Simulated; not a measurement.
RbLuO2. A set of calculations on one system.

Space group R-3m; not relaxed (largest force 0.6 eV/Å); the calculation finds a residual pressure of about 3 GPa at this fixed cell.

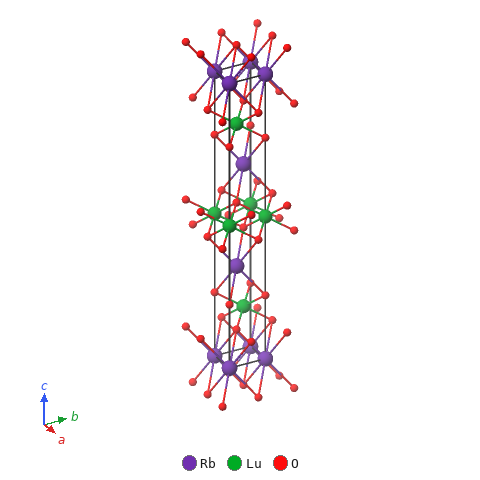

The conventional cell.

Input

```
crystal:
  lattice:
    - [1.7, 0.9814954576, 6.3833333333]
    - [-1.7, 0.9814954576, 6.3833333333]
    - [0.0, -1.9629909152, 6.3833333333]
  atoms:
    - { symbol: Rb, position: [0.0, 0.0, 0.0] }
    - { symbol: Lu, position: [0.5, 0.5, 0.5] }
    - { symbol: O, position: [0.223, 0.223, 0.223] }
    - { symbol: O, position: [0.777, 0.777, 0.777] }
basis:
  ecutwfc: 500
  fft_grid_basis: typed
kpoints:
  mp_grid: { grid: [9, 9, 9] }
hamiltonian:
  xc: r2scan
scf:
  occupations: { method: gaussian, width: 0.05 }
output:
  forces: true
  stress: true
  eigenvalues: true
  bader: true
  write_density: true
  volumetric_format: npy
  elf: true
```

Run with:

```sh
dft run input.yaml --threads 1 --pin off --max-ram 2560MiB --backend cpu --events-out ev --progress --plain --runs-dir out
```

The picture shows the conventional cell (a = 3.40 Å, b = 3.40 Å, c = 19.15 Å, α = 90.00°, β = 90.00°, γ = 120.00°).

Method: DFT r2SCAN, scalar-relativistic, plane waves, PAW.

Core electrons are frozen (PAW), so the maps are meaningful between the atoms, not at the nuclei.

### 1. Bonding charge

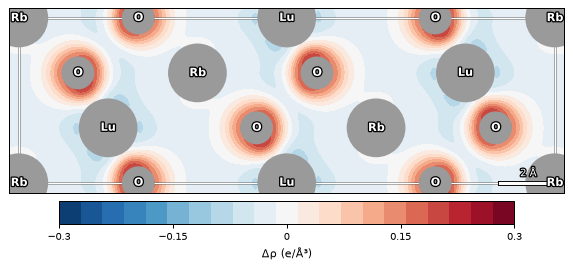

Bonding charge density, ρ(crystal) − Σ ρ(neutral atoms): a map on the (110) plane of the conventional cell, with grey discs over the atomic cores. Cores are masked to 1.0 Å (Rb), 1.0 Å (Lu) and 0.6 Å (O).

Where does charge go when the atoms form this crystal?

Answer. Lu–O (2.24 Å): Δρ is +0.02 e/Å³ at the midpoint (close to a masked core, so read it with care). O–Rb (2.88 Å): Δρ is −0.006 e/Å³ at the midpoint, so little or no bond charge builds up halfway. Rb–Rb (3.40 Å): Δρ is −0.02 e/Å³ at the midpoint (this contact isn't in the plane drawn). Lu–Lu (3.40 Å): Δρ is −0.03 e/Å³ at the midpoint (this contact isn't in the plane drawn). Over the whole cell, outside the masked cores, the largest gain lies at the edge of the masked core of O, and the largest loss lies at the edge of the masked core of Lu. In all about 0.30 e an atom is rearranged against the free atoms. Bader charges: Rb +0.80, Lu +2.14 and O −1.47 e.

### 2. Change of volume

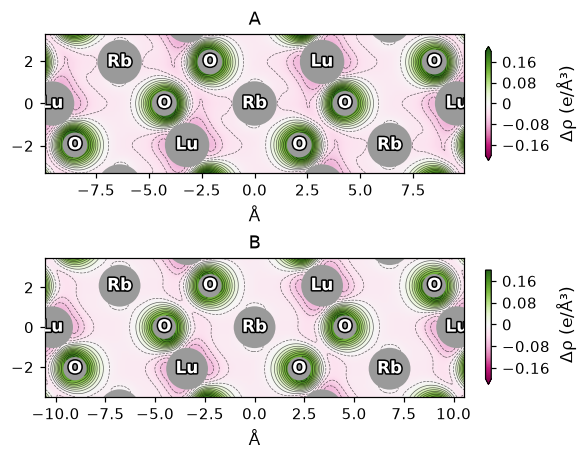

RbLuO2: deformation density on the (110) plane of the conventional cell at two volumes, with the same fractional coordinates and one colour scale. Grey discs cover the cores.

How do the two volumes compare, and how does the bonding charge respond?

Answer. B is the larger cell: B has 120 % of the volume of A.
From A to B, O–Rb goes from 2.88 to 3.06 Å, and Δρ at its midpoint from −0.006 to about zero e/Å³.
The pressure is 3 GPa in A and −12 GPa in B.
Bader charges in A: Rb +0.80, Lu +2.14 and O −1.47 e; in B: Rb +0.82, Lu +2.19 and O −1.50 e.
The rearranged charge is 0.30 e an atom in A and 0.32 e in B.
The scaled cell isn't relaxed: forces reach 0.5 eV/Å.

### 3. Doping

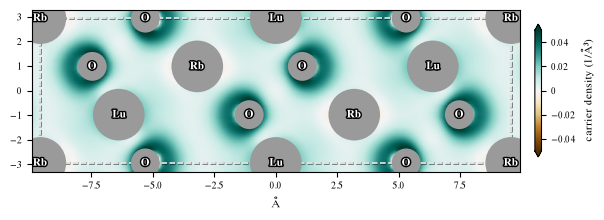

*Where the hole sits when 0.1 electron is taken from the 4-atom cell of the calculation (uniform compensating background, atoms fixed); the change of density for each carrier, counted positive where the carrier is: a map on the (110) plane of the conventional cell, with grey discs over the atomic cores. Cores are masked to 1.0 Å (Rb), 1.0 Å (Lu) and 0.6 Å (O).*

On which atoms does the carrier sit?

Answer. Summed over atomic cells sized by the Bader volumes, the hole divides as O about 60 %, Lu about 25 % and Rb about 20 %; the most favoured element is O, which fills 45 % of the volume.
- Over the whole cell, outside the cores, it is densest at the edge of the masked core of O.
- The counter-flow of charge adds up to under 0.1 e for each carrier.
- These are shares of the net change, screening included; the states that take the carrier can be more concentrated.

### 4. Moving an atom

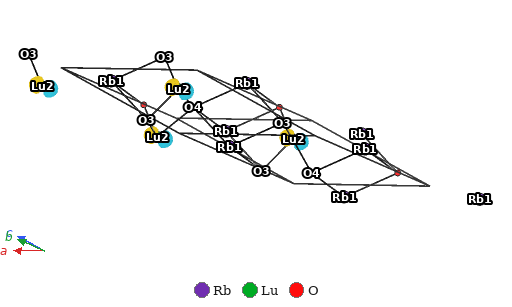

RbLuO2: one atom of the 4-atom cell (and its periodic copies) was moved a little. Density after less density before, yellow at +4 and cyan at −4 e/Å³, seen at an oblique angle; cell a = 6.68 Å, b = 6.68 Å, c = 6.68 Å, α = 29.49°, β = 29.49°, γ = 29.49°. The lobes lie largely inside the PAW sphere, where the density is a smoothed one.

Not relaxed before the move (largest force 0.6 eV/Å).

Which atom moved, and which way?

Answer. Lu2 moved towards the yellow lobe, to the left in the picture. In the run the shift was 0.15 Å along [1 1 1] in the axes of the cell drawn.

How much does the computed force on the atom change?

Answer. The force on it changes by 2.72 eV/Å along the move, against it: a stiffness of about 18 eV/Å² for this sublattice shift.

### 5. Putting it together

The two pressures give a mean stiffness −ΔP/Δln V of about 82 GPa over this range, with the atoms held at their fractional positions.

Cost: 4 timed runs behind this (inputs of 4 atoms) took 65 to 78 s of wall time each, on one thread of Intel Xeon Platinum 8259CL (Skylake/Cascade Lake). The hosts were shared, so the times are rough. The program was a development build.
